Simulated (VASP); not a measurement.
# CoSi: a series over U, part 2 of 4

Wanted: how far the results for CoSi hang on the Hubbard correction. The start is a cell from a database of measured crystal structures.

VASP 6.6.1, plane waves and PAW; the level of theory is named at each step.

So far. Step 2 (Series over U, start order fm, U 0): Energy at zero smearing: -59.75007 eV.

The database entry behind the starting cell differs from later determinations by our own check (0.1 to 0.3 % short, probably kX units), so it need not match the best structure at ambient conditions.

## (3) Series over U, start order AFM, U 0

This step: PBEsol, spin-polarised from an antiferromagnetic start; plane waves and PAW (Co, Si) (VASP 6.6.1).

INCAR

```
SYSTEM = CoSi
PREC = Normal
ENCUT = 350
EDIFF = 1E-06
NELM = 150
ISMEAR = 0
SIGMA = 0.05
LREAL = .FALSE.
ALGO = Normal
GGA = PS
NBANDS = 40
ISPIN = 2
MAGMOM = 2 -2 2 -2 0 0 0 0
LASPH = .TRUE.
LMAXMIX = 4
LORBIT = 11
LWAVE = .FALSE.
LCHARG = .FALSE.
AMIX = 0.2
BMIX = 1E-04
AMIX_MAG = 0.8
BMIX_MAG = 1E-04
NEDOS = 1200
```

POSCAR

```
CoSi
1.0
    4.4380000000      0.0000000000      0.0000000000
    0.0000000000      4.4380000000      0.0000000000
    0.0000000000      0.0000000000      4.4380000000
Co Si
4 4
Direct
    0.8600000000      0.6400000000      0.3600000000
    0.6400000000      0.3600000000      0.8600000000
    0.3600000000      0.8600000000      0.6400000000
    0.1400000000      0.1400000000      0.1400000000
    0.1570000000      0.3430000000      0.6570000000
    0.3430000000      0.6570000000      0.1570000000
    0.6570000000      0.1570000000      0.3430000000
    0.8430000000      0.8430000000      0.8430000000
```

KPOINTS

```
Automatic mesh
0
Gamma
4 4 4
0 0 0
```

PAW data sets: Co and Si (PBE family, release 64).

On the command line:

```bash
$ mpirun -np 1 vasp_std
```

The program printed:

```text
[banner, memory and clock lines left out]
running    1 mpi-ranks, on    1 nodes
 distrk:  each k-point on    1 cores,    1 groups
 distr:  one band on    1 cores,    1 groups

 POSCAR found type information on POSCAR CoSi
 POSCAR found :  2 types and       8 ions
 [... a notice as in an earlier step ...]

 LDA part: xc-table for (Slater+PW92), standard interpolation
 POSCAR, INCAR and KPOINTS ok, starting setup
 FFT: planning ... GRIDC
 FFT: planning ... GRID_SOFT
 FFT: planning ... GRID
 WAVECAR not read
 entering main loop
       N       E                     dE             d eps       ncg     rms          rms(c)
DAV:   1     0.282580225074E+03    0.28258E+03   -0.16315E+04  4320   0.109E+03
DAV:   2    -0.430273137079E+02   -0.32561E+03   -0.30487E+03  4352   0.285E+02
DAV:   3    -0.647297638113E+02   -0.21702E+02   -0.20768E+02  5152   0.881E+01
DAV:   4    -0.653751345717E+02   -0.64537E+00   -0.64315E+00  5152   0.145E+01
DAV:   5    -0.653983318531E+02   -0.23197E-01   -0.23192E-01  5688   0.257E+00    0.307E+01
DAV:   6    -0.606139660950E+02    0.47844E+01   -0.29006E+01  5384   0.701E+01    0.141E+01
DAV:   7    -0.598795232641E+02    0.73444E+00   -0.38401E+00  5456   0.283E+01    0.100E+01
DAV:   8    -0.598027404974E+02    0.76783E-01   -0.12527E+00  6744   0.130E+01    0.420E+00
DAV:   9    -0.597502435073E+02    0.52497E-01   -0.36272E-01  6248   0.602E+00    0.144E+00
DAV:  10    -0.597518967912E+02   -0.16533E-02   -0.28833E-02  5992   0.238E+00    0.785E-01
DAV:  11    -0.597516778110E+02    0.21898E-03   -0.37319E-03  5368   0.529E-01    0.528E-01
DAV:  12    -0.597517623667E+02   -0.84556E-04   -0.40570E-03  6480   0.650E-01    0.173E-01
DAV:  13    -0.597518268469E+02   -0.64480E-04   -0.58951E-04  6264   0.197E-01    0.998E-02
DAV:  14    -0.597518164727E+02    0.10374E-04   -0.81768E-05  6328   0.663E-02    0.462E-02
DAV:  15    -0.597518176690E+02   -0.11963E-05   -0.56981E-05  5256   0.820E-02    0.279E-02
DAV:  16    -0.597518200923E+02   -0.24233E-05   -0.10327E-05  5384   0.241E-02    0.964E-03
DAV:  17    -0.597518197052E+02    0.38705E-06   -0.10625E-06  2176   0.984E-03
   1 F= -.59751820E+02 E0= -.59750072E+02  d E =-.349620E-02  mag=     0.0000
```

The job ended after 51 s (1 MPI rank of AMD EPYC 9R14 (Zen 4), shared host; peak memory 0.15 GiB).

Parts of OUTCAR (step 3):

```text
 Found     27 irreducible k-points:

   k-points           NKPTS =     27   k-points in BZ     NKDIM =     27   number of bands    NBANDS=     40

   NELECT =      52.0000    total number of electrons

 E-fermi :  11.9424

 spin component 1
 k-point     1 :       0.0000    0.0000    0.0000
  band No.  band energies     occupation
    ...
     23      11.1817      1.00000
     24      11.1817      1.00000
     25      11.9395      0.53342
     26      11.9396      0.53181
     27      11.9398      0.53030
     28      14.4272      0.00000
     29      14.4273      0.00000
     30      14.4273      0.00000
     31      14.8834      0.00000
     32      14.8834      0.00000
    ...

 k-point     2 :       0.2500    0.0000    0.0000
  band No.  band energies     occupation
    ...
     22      11.0768      1.00000
     23      11.1895      1.00000
     24      11.2992      1.00000
     25      11.6222      1.00000
     26      11.7720      1.00000
     27      12.6823      0.00000
     28      13.5860      0.00000
     29      13.6060      0.00000
     30      13.8712      0.00000
     31      14.3372      0.00000
    ...

 k-point     3 :       0.0000    0.2500    0.0000
  band No.  band energies     occupation
    ...
     22      11.0768      1.00000
     23      11.1895      1.00000
     24      11.2992      1.00000
     25      11.6222      1.00000
     26      11.7720      1.00000
     27      12.6823      0.00000
     28      13.5860      0.00000
     29      13.6060      0.00000
     30      13.8712      0.00000
     31      14.3372      0.00000
    ...

 k-point     4 :       0.0000    0.0000    0.2500
  band No.  band energies     occupation
    ...
     22      11.0768      1.00000
     23      11.1895      1.00000
     24      11.2992      1.00000
     25      11.6222      1.00000
     26      11.7720      1.00000
     27      12.6823      0.00000
     28      13.5860      0.00000
     29      13.6060      0.00000
     30      13.8712      0.00000
     31      14.3372      0.00000
    ...

  Total       -4.0180425     -4.0181610     -4.0180605      0.0000000      0.0000000      0.0000000
  in kB      -73.6483823    -73.6505543    -73.6487121      0.0000000      0.0000000      0.0000000
  external PRESSURE =     -73.6492162 kB  Pullay stress =       0.0000000 kB

 POSITION                                       TOTAL-FORCE (eV/Angst)
 -----------------------------------------------------------------------------------
      3.81668      2.84032      1.59768        -0.140856      0.140859     -0.140829
      2.84032      1.59768      3.81668         0.140856     -0.140859     -0.140829
      1.59768      3.81668      2.84032        -0.140856     -0.140859      0.140829
      0.62132      0.62132      0.62132         0.140856      0.140859      0.140829
      0.69677      1.52223      2.91577         0.036770     -0.036775      0.036798
      1.52223      2.91577      0.69677        -0.036770      0.036775      0.036798
      2.91577      0.69677      1.52223         0.036770      0.036775     -0.036798
      3.74123      3.74123      3.74123        -0.036770     -0.036775     -0.036798
 -----------------------------------------------------------------------------------
    total drift:                                0.000001      0.000004     -0.000000

  FREE ENERGIE OF THE ION-ELECTRON SYSTEM (eV)
  ---------------------------------------------------
  free  energy   TOTEN  =       -59.7518197052 eV

  energy  without entropy=      -59.7483235063  energy(sigma->0) =      -59.75007161

 magnetization (x)
# of ion       s       p       d       tot
------------------------------------------
    1       -0.000  -0.000   0.000   0.000
    2        0.000   0.000  -0.000  -0.000
    3       -0.000  -0.000   0.000   0.000
    4        0.000   0.000  -0.000  -0.000
    5       -0.000   0.000   0.000   0.000
    6        0.000  -0.000   0.000  -0.000
    7       -0.000   0.000   0.000   0.000
    8        0.000  -0.000   0.000  -0.000
--------------------------------------------------
tot          0.000   0.000   0.000   0.000

[... 8 parts as in an earlier step ...]

[... 5 further parts left out ...]
```

This step gave:

- DOS at the Fermi level: 2.925 states/eV/cell

The density of states has structure finer than the step of the table below, so its rows give means over 1 eV, whole bins alone (the curve runs from -12.0 to 7.94 eV). Peaks (eV: height): total -2.8: 23.7, -2.5: 15.8, -1.2: 18.0, 5.5: 16.2; Co s -6.7: 1.27, -5.4: 0.856, 3.5: 1.27, 5.5: 1.07; Co p -2.8: 1.26, 5.5: 1.87, 6.3: 1.19, 6.5: 1.16; Co d -2.8: 16.6, -1.2: 16.2, -0.8: 12.3, -0.4: 11.8; Si s -11.5: 1.80, -11.1: 1.98, -9.9: 1.50, -8.3: 1.77.

Means over bins of 0.081 eV. Table of density of states by energy, zero at the Fermi level; means over each step; values in states/eV/cell:

```csv
energy (eV),total,Co s,Co p,Co d,Si s,Si p
-11,1.49,0.183,0.115,0.0294,0.480,0.0531
-10,1.37,0.0797,0.137,0.0709,0.444,0.0668
-9,1.13,0.126,0.0821,0.0841,0.296,0.0890
-8,2.02,0.136,0.161,0.248,0.551,0.155
-7,2.20,0.253,0.143,0.365,0.309,0.299
-6,1.97,0.190,0.126,0.474,0.0547,0.385
-5,3.66,0.260,0.322,1.08,0.132,0.640
-4,4.29,0.0923,0.289,2.09,0.102,0.578
-3,10.4,0.116,0.555,6.95,0.0747,0.649
-2,8.86,0.0367,0.260,6.99,0.0278,0.355
-1,9.58,0.0141,0.149,8.58,0.0267,0.124
0,4.26,0.0280,0.0959,3.71,0.0244,0.118
1,2.76,0.0423,0.129,1.91,0.0856,0.204
2,4.32,0.117,0.190,2.32,0.403,0.437
3,3.28,0.300,0.151,1.23,0.271,0.406
4,3.87,0.284,0.275,1.11,0.246,0.626
5,2.90,0.195,0.281,0.611,0.171,0.575
6,4.16,0.243,0.523,0.679,0.150,0.765
7,2.46,0.125,0.233,0.404,0.0936,0.537
```

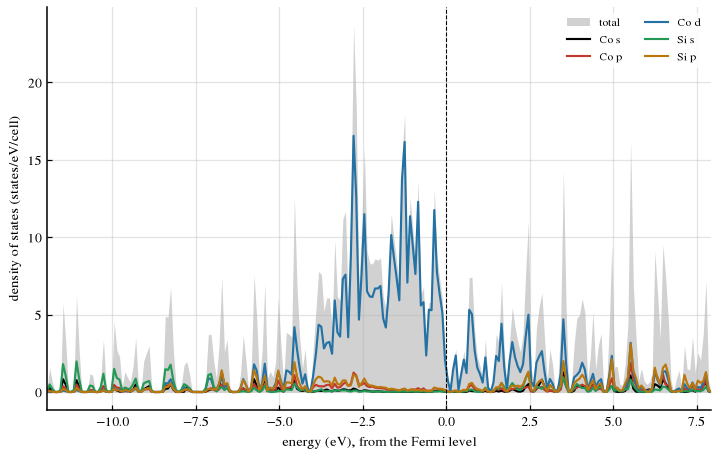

Density of states, plotted against energy.

Force by atom:

```csv
atom,x (eV/Å),y (eV/Å),z (eV/Å),size
Co1,-0.141,0.141,-0.141,0.244
Co2,0.141,-0.141,-0.141,0.244
Co3,-0.141,-0.141,0.141,0.244
Co4,0.141,0.141,0.141,0.244
Si5,0.037,-0.037,0.037,0.064
Si6,-0.037,0.037,0.037,0.064
Si7,0.037,0.037,-0.037,0.064
Si8,-0.037,-0.037,-0.037,0.064
```

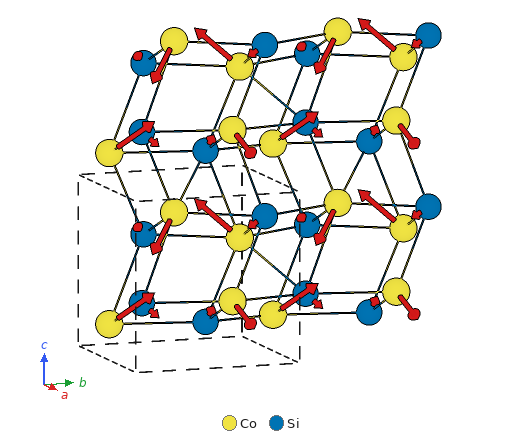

Force as arrows, the longest 0.244 eV/Å. 1×2×2 cells are drawn.

Energy at zero smearing: -59.75007 eV.

## (4) Series over U, start order fm, U 4

This step: PBEsol, DFT+U (Co d 4 eV), spin-polarised from a ferromagnetic start; plane waves and PAW (Co, Si) (VASP 6.6.1).

INCAR: that of step 3 with these lines changed.

```diff
@@ -12,3 +12,9 @@
 ISPIN = 2
-MAGMOM = 2 -2 2 -2 0 0 0 0
+MAGMOM = 2 2 2 2 0 0 0 0
+LDAU = .TRUE.
+LDAUTYPE = 2
+LDAUL = 2 -1
+LDAUU = 4 0
+LDAUJ = 0 0
+LDAUPRINT = 1
 LASPH = .TRUE.
```

POSCAR is that of step 3.

KPOINTS is that of step 3.

On the command line:

```bash
$ mpirun -np 1 vasp_std
```

The program printed:

```text
[... set-up lines as in an earlier step ...]
 entering main loop
       N       E                     dE             d eps       ncg     rms          rms(c)
DAV:   1     0.298010338657E+03    0.29801E+03   -0.16649E+04  1760   0.110E+03
DAV:   2    -0.258322044402E+02   -0.32384E+03   -0.30387E+03  1784   0.283E+02
DAV:   3    -0.480981100358E+02   -0.22266E+02   -0.21373E+02  2104   0.915E+01
DAV:   4    -0.486644606332E+02   -0.56635E+00   -0.56458E+00  2048   0.138E+01
[...]
DAV:  19    -0.455967151644E+02   -0.48090E-05   -0.13423E-05  2568   0.411E-02    0.603E-03
DAV:  20    -0.455967163776E+02   -0.12132E-05   -0.60222E-06  1320   0.193E-02    0.392E-03
DAV:  21    -0.455967167446E+02   -0.36700E-06   -0.72530E-07   880   0.760E-03
   1 F= -.45596717E+02 E0= -.45593830E+02  d E =-.577424E-02  mag=     3.1938
```

Run time: 32 s. Hardware: 1 MPI rank; peak memory 0.12 GiB.

Parts of OUTCAR (step 4):

```text
  Total       -4.7193101     -4.7193101     -4.7193101      0.0000000     -0.0000000      0.0000000
  in kB      -86.5022102    -86.5022102    -86.5022102      0.0000000     -0.0000000      0.0000000
  external PRESSURE =     -86.5022102 kB  Pullay stress =       0.0000000 kB

 POSITION                                       TOTAL-FORCE (eV/Angst)
 -----------------------------------------------------------------------------------
      3.81668      2.84032      1.59768         0.030789     -0.030789      0.030789
      2.84032      1.59768      3.81668        -0.030789      0.030789      0.030789
      1.59768      3.81668      2.84032         0.030789      0.030789     -0.030789
      0.62132      0.62132      0.62132        -0.030789     -0.030789     -0.030789
      0.69677      1.52223      2.91577         0.002408     -0.002408      0.002408
      1.52223      2.91577      0.69677        -0.002408      0.002408      0.002408
      2.91577      0.69677      1.52223         0.002408      0.002408     -0.002408
      3.74123      3.74123      3.74123        -0.002408     -0.002408     -0.002408
 -----------------------------------------------------------------------------------
    total drift:                               -0.000002      0.000001     -0.000000

  FREE ENERGIE OF THE ION-ELECTRON SYSTEM (eV)
  ---------------------------------------------------
  free  energy   TOTEN  =       -45.5967167446 eV

  energy  without entropy=      -45.5909425018  energy(sigma->0) =      -45.59382962

 magnetization (x)
# of ion       s       p       d       tot
------------------------------------------
    1        0.001  -0.010   0.899   0.890
    2        0.001  -0.010   0.899   0.890
    3        0.001  -0.010   0.899   0.890
    4        0.001  -0.010   0.899   0.890
    5       -0.002  -0.018   0.000  -0.020
    6       -0.002  -0.018   0.000  -0.020
    7       -0.002  -0.018   0.000  -0.020
    8       -0.002  -0.018   0.000  -0.020
--------------------------------------------------
tot         -0.004  -0.114   3.596   3.479

[... 2 parts as in an earlier step ...]

[... 1 further part left out ...]
[key lines of the parts left out:]
E-fermi :  12.4031
```

The magnetic state follows from one typed start and may not be the lowest. A U on the itinerant d states of such a compound is hard to justify; it moves the bands at the Fermi level and favours large moments.

Spin moment in the PAW sphere by atom:

```csv
atom,spin moment in the PAW sphere (μB)
Co1,0.890
Co2,0.890
Co3,0.890
Co4,0.890
Si5,-0.020
Si6,-0.020
Si7,-0.020
Si8,-0.020
```

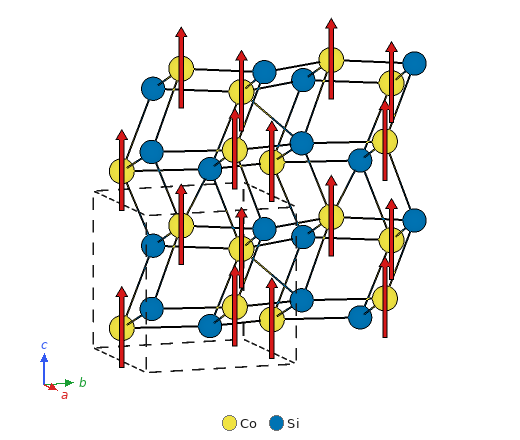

Spin moment in the PAW sphere as arrows, the longest 0.89 μB. Up and down stand for the sign. Arrows give size and sign along the axis of quantisation, drawn up and down the page. 1×2×2 cells are drawn.

Energy at zero smearing: -45.59383 eV.

## (5) Series over U, start order AFM, U 4

This step: PBEsol, DFT+U (Co d 4 eV), spin-polarised from an antiferromagnetic start; plane waves and PAW (Co, Si) (VASP 6.6.1).

INCAR: that of step 4 with these lines changed.

```diff
@@ -12,3 +12,3 @@
 ISPIN = 2
-MAGMOM = 2 2 2 2 0 0 0 0
+MAGMOM = 2 -2 2 -2 0 0 0 0
 LDAU = .TRUE.
```

POSCAR is that of step 4.

KPOINTS is that of step 4.

On the command line:

```bash
$ mpirun -np 1 vasp_std
```

The program printed:

```text
[... set-up lines as in an earlier step ...]
 entering main loop
       N       E                     dE             d eps       ncg     rms          rms(c)
DAV:   1     0.297272929843E+03    0.29727E+03   -0.16504E+04  4320   0.110E+03
DAV:   2    -0.257542475312E+02   -0.32303E+03   -0.30305E+03  4352   0.282E+02
DAV:   3    -0.487648932197E+02   -0.23011E+02   -0.22179E+02  5112   0.935E+01
DAV:   4    -0.493527115369E+02   -0.58782E+00   -0.58603E+00  5000   0.142E+01
[...]
DAV:  30    -0.455637214026E+02   -0.89061E-06   -0.14419E-05  4280   0.285E-02    0.176E-03
DAV:  31    -0.455637217845E+02   -0.38185E-06   -0.11281E-05  2920   0.293E-02    0.229E-03
DAV:  32    -0.455637222056E+02   -0.42112E-06   -0.85735E-06  4064   0.197E-02
   1 F= -.45563722E+02 E0= -.45562868E+02  d E =-.170858E-02  mag=    -0.0000
```

The job ended after 94 s (1 MPI rank; peak memory 0.16 GiB).

Parts of OUTCAR (step 5):

```text
  Total       -6.7336042     -7.2260885     -7.1591440      0.0000000      0.0000000      0.0000000
  in kB     -123.4230490   -132.4500001   -131.2229478      0.0000000      0.0000000      0.0000000
  external PRESSURE =    -129.0319990 kB  Pullay stress =       0.0000000 kB

 POSITION                                       TOTAL-FORCE (eV/Angst)
 -----------------------------------------------------------------------------------
      3.81668      2.84032      1.59768        -0.100894     -0.073637     -0.107217
      2.84032      1.59768      3.81668         0.100894      0.073637     -0.107217
      1.59768      3.81668      2.84032        -0.100894      0.073637      0.107217
      0.62132      0.62132      0.62132         0.100894     -0.073637      0.107217
      0.69677      1.52223      2.91577         0.086170     -0.053871      0.009285
      1.52223      2.91577      0.69677        -0.086170      0.053871      0.009285
      2.91577      0.69677      1.52223         0.086170      0.053871     -0.009285
      3.74123      3.74123      3.74123        -0.086170     -0.053871     -0.009285
 -----------------------------------------------------------------------------------
    total drift:                               -0.000000      0.000002     -0.000000

  FREE ENERGIE OF THE ION-ELECTRON SYSTEM (eV)
  ---------------------------------------------------
  free  energy   TOTEN  =       -45.5637222056 eV

  energy  without entropy=      -45.5620136218  energy(sigma->0) =      -45.56286791

 magnetization (x)
# of ion       s       p       d       tot
------------------------------------------
    1        0.002  -0.002   0.633   0.633
    2       -0.002   0.002  -0.633  -0.633
    3        0.002  -0.002   0.633   0.633
    4       -0.002   0.002  -0.633  -0.633
    5        0.000   0.010   0.000   0.010
    6       -0.000  -0.010   0.000  -0.010
    7        0.000   0.010   0.000   0.010
    8       -0.000  -0.010   0.000  -0.010
--------------------------------------------------
tot          0.000   0.000   0.000   0.000

[... 2 parts as in an earlier step ...]

[... 1 further part left out ...]
[key lines of the parts left out:]
E-fermi :  11.9276
```

The gap is read on the k-mesh alone, so it is an upper bound where the band edges lie off the mesh. The gap is under twice the smearing width, so the edge states are partly filled and the run can't tell a small gap from a semimetal.

Energy at zero smearing: -45.56287 eV.

## (6) Series over U, start order fm, U 5

This step: PBEsol, DFT+U (Co d 5 eV), spin-polarised from a ferromagnetic start; plane waves and PAW (Co, Si) (VASP 6.6.1).

INCAR: that of step 5 with these lines changed.

```diff
@@ -12,3 +12,3 @@
 ISPIN = 2
-MAGMOM = 2 -2 2 -2 0 0 0 0
+MAGMOM = 2 2 2 2 0 0 0 0
 LDAU = .TRUE.
@@ -16,3 +16,3 @@
 LDAUL = 2 -1
-LDAUU = 4 0
+LDAUU = 5 0
 LDAUJ = 0 0
```

POSCAR is that of step 5.

KPOINTS is that of step 5.

On the command line:

```bash
$ mpirun -np 1 vasp_std
```

The program printed:

```text
[... set-up lines as in an earlier step ...]
 entering main loop
       N       E                     dE             d eps       ncg     rms          rms(c)
DAV:   1     0.301299443792E+03    0.30130E+03   -0.16703E+04  1760   0.110E+03
DAV:   2    -0.217250954554E+02   -0.32302E+03   -0.30349E+03  1776   0.282E+02
DAV:   3    -0.443720249194E+02   -0.22647E+02   -0.21758E+02  2104   0.927E+01
DAV:   4    -0.449281066503E+02   -0.55608E+00   -0.55444E+00  2040   0.138E+01
[...]
DAV:  22    -0.426851842806E+02   -0.16837E-04   -0.19302E-05  2312   0.654E-02    0.714E-03
DAV:  23    -0.426851873405E+02   -0.30598E-05   -0.10184E-05  1752   0.283E-02    0.445E-03
DAV:  24    -0.426851879241E+02   -0.58360E-06   -0.14648E-06  1080   0.136E-02
   1 F= -.42685188E+02 E0= -.42682510E+02  d E =-.535525E-02  mag=     4.0002
```

It took 37 s on 1 MPI rank; peak memory 0.12 GiB.

From OUTCAR (step 6):

```text
  Total       -2.9125595     -2.9125595     -2.9125595     -0.0000000      0.0000000      0.0000000
  in kB      -53.3855229    -53.3855229    -53.3855229     -0.0000000      0.0000000      0.0000000
  external PRESSURE =     -53.3855229 kB  Pullay stress =       0.0000000 kB

 POSITION                                       TOTAL-FORCE (eV/Angst)
 -----------------------------------------------------------------------------------
      3.81668      2.84032      1.59768         0.059278     -0.059278      0.059278
      2.84032      1.59768      3.81668        -0.059278      0.059278      0.059278
      1.59768      3.81668      2.84032         0.059278      0.059278     -0.059278
      0.62132      0.62132      0.62132        -0.059278     -0.059278     -0.059278
      0.69677      1.52223      2.91577        -0.023430      0.023430     -0.023430
      1.52223      2.91577      0.69677         0.023430     -0.023430     -0.023430
      2.91577      0.69677      1.52223        -0.023430     -0.023430      0.023430
      3.74123      3.74123      3.74123         0.023430      0.023430      0.023430
 -----------------------------------------------------------------------------------
    total drift:                               -0.000004     -0.000001     -0.000000

  FREE ENERGIE OF THE ION-ELECTRON SYSTEM (eV)
  ---------------------------------------------------
  free  energy   TOTEN  =       -42.6851879241 eV

  energy  without entropy=      -42.6798326785  energy(sigma->0) =      -42.68251030

 magnetization (x)
# of ion       s       p       d       tot
------------------------------------------
    1       -0.000  -0.017   1.147   1.130
    2       -0.000  -0.017   1.147   1.130
    3       -0.000  -0.017   1.147   1.130
    4       -0.000  -0.017   1.147   1.130
    5       -0.000  -0.028   0.000  -0.028
    6       -0.000  -0.028   0.000  -0.028
    7       -0.000  -0.028   0.000  -0.028
    8       -0.000  -0.028   0.000  -0.028
--------------------------------------------------
tot         -0.001  -0.180   4.590   4.408

[... 2 parts as in an earlier step ...]

[... 1 further part left out ...]
[key lines of the parts left out:]
E-fermi :  12.3911
```

Energy at zero smearing: -42.68251 eV.

The run ends at a pressure of -5.34 GPa, with forces up to 0.10 eV/Å.

(Continued in part 3 of 4.)

[Lines on the potential files, build, host, timing and source positions are cut from VASP's logs without a mark.]

[Logs are printed without paths, hosts, clocks, repeated set-up lines and the standing remarks that a program may print on its own settings, such as how far it seeks lower states.]

[Hosts, paths, dates, database ids (printed as entryN), source tags and the programs' standing remarks are cut or masked in the printed files.]

[Runs that stopped without an error message from VASP are left out.]

[In band tables of VASP the shares of atoms and orbitals are scaled to a sum of 1 inside the atoms' spheres.]
